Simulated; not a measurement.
# Ba₃MgNb₂O₉: what Al Kα photoemission sees of the valence band

Ba₃MgNb₂O₉ (space group P3̄m1, No. 164), with a = 5.775 Å and c = 7.088 Å. An LDA calculation by the program (a plane-wave cutoff of 420 eV and 6 × 6 × 4 k-points); the density of states was taken on 6 × 6 × 6 k-points. Each shell's density of states is weighted with its atomic cross section and broadened (Gaussian of 0.6 eV, Lorentzian of 0.2 eV).

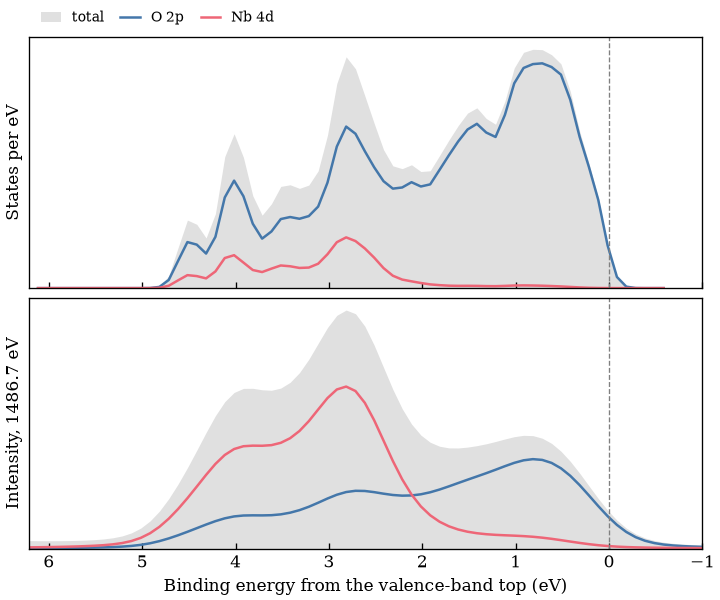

Of the filled states in the plot 83 % are O 2p, but they give 41 % of the intensity that these states yield at 1486.7 eV, since their cross section per electron is small. In the plot the spectrum peaks at 0.9 eV (O 2p, 78 %) and 2.8 eV (Nb 4d, 68 %). Other strong lines lie outside the plot: Ba 5p at 9.9 eV, O 2s at 15.6 eV and Ba 5s at 24.7 eV. Spin–orbit coupling, left out here, splits the Ba 5p line.

Kohn–Sham levels stand in for ionisation energies here, which is an approximation.

Run time: 1.8 min on 4 threads of Intel Xeon Platinum 8488C (Sapphire Rapids), shared host (SCF, states at listed k-points, bands and DOS, LDA, spin-polarised, Ba3MgNb2O9, 15 atoms, k-mesh 6×6×4, cutoff 420 eV, dense mesh 6×6×6).
